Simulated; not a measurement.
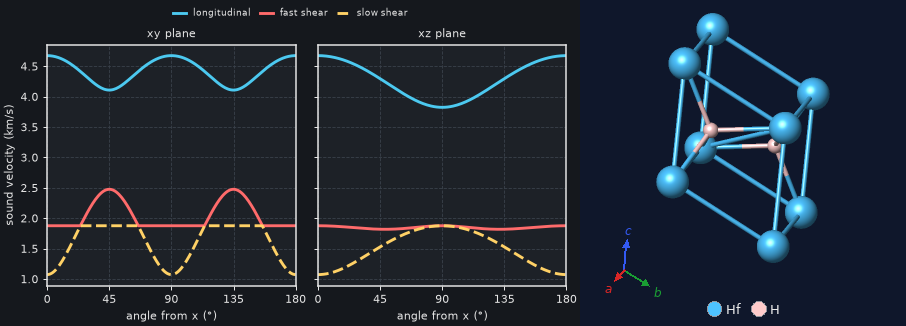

The figure shows the sound velocities against the direction of travel in the xy and xz planes, from the elastic constants and the density for HfH₂, space group I4/mmm (No. 139). The cell is drawn beside the plot.

The given structure:
```yaml
crystal:
  lattice:
    - [-1.71589, 1.71589, 2.11411]
    - [1.71589, -1.71589, 2.11411]
    - [1.71589, 1.71589, -2.11411]
  atoms:
    - { symbol: Hf, position: [0.00000, 0.00000, 0.00000] }
    - { symbol: H, position: [0.75000, 0.25000, 0.50000] }
    - { symbol: H, position: [0.25000, 0.75000, 0.50000] }
```

How it was computed, with an electronic-structure code: elastic stress-strain coefficients at zero temperature from small strains of the given cell, Voigt order xx yy zz yz xz xy, Cartesian axes of the cell vectors; plane waves with PAW datasets, Γ-centred k mesh. Level: LDA, no spin polarisation.

wave cutoff 420 eV; k mesh 18×18×18; occupations Fermi–Dirac; smearing width 0.15 eV; ions relaxed; strain amplitude 0.005.

How fast does sound travel along the Cartesian axes?

Along x the longitudinal wave runs at 4.67 km/s and the transverse ones at 1.87 and 1.07 km/s; along y the longitudinal wave runs at 4.67 km/s and the transverse ones at 1.87 and 1.07 km/s; along z the longitudinal wave runs at 3.82 km/s and the transverse ones at 1.87 and 1.87 km/s; along x + y they run at 4.11, 2.47 and 1.87 km/s (density 12 g/cm³).

Caveats: metal sensitive to the k mesh.

Run time: the LDA elastic-constant run behind this (3 atoms in its input) took 11 min (wall time) on one thread of Arm Neoverse V1, with a peak memory of 0.91 GiB. Launch command: `dft run input.yaml --threads 1 --pin off --max-ram 3072MiB --backend cpu --events-out ev --progress --plain --runs-dir out`. The host was shared with other jobs. The program was a development build.
